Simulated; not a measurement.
# Neighbours in Ca₃AsBr₃, shell by shell

Ca₃AsBr₃ in the cubic space group Pm3̄m, with a = 5.957 Å. This is the relaxed structure, by PBE.

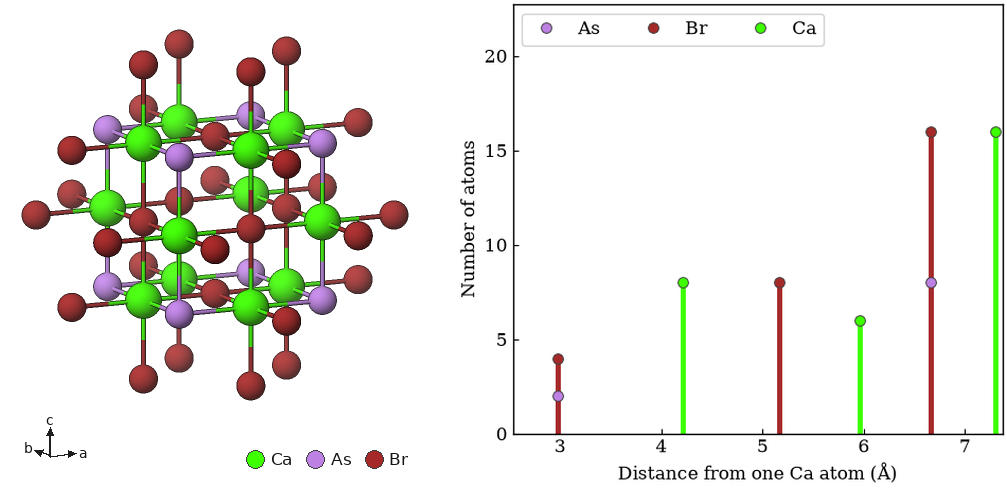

Counting outward from one Ca, the atoms come in shells: 2 As at 2.98 Å, 4 Br at 2.98 Å, 8 Ca at 4.21 Å and 8 Br at 5.16 Å. A pair distribution function has its peaks at these distances, each broadened by the atoms' motion. The nearest other Ca atoms lie 4.21 Å away, 1.41 times as far as the first shell.

| distance (Å) | element | atoms |
| --- | --- | --- |
| 2.979 | As | 2 |
| 2.979 | Br | 4 |
| 4.212 | Ca | 8 |
| 5.159 | Br | 8 |
| 5.957 | Ca | 6 |
| 6.660 | As | 8 |
| 6.660 | Br | 16 |
| 7.296 | Ca | 16 |

The structure is taken as given: this run doesn't tell whether it is the form that the compound takes at room conditions.

Cost of the run (cell relaxation, PBE, Ca3AsBr3, 7 atoms, k-mesh 5×5×5, cutoff 420 eV): 20 s of wall time on 1 thread of Intel Xeon Platinum 8259CL at 2.50GHz (Skylake/Cascade Lake), shared host.
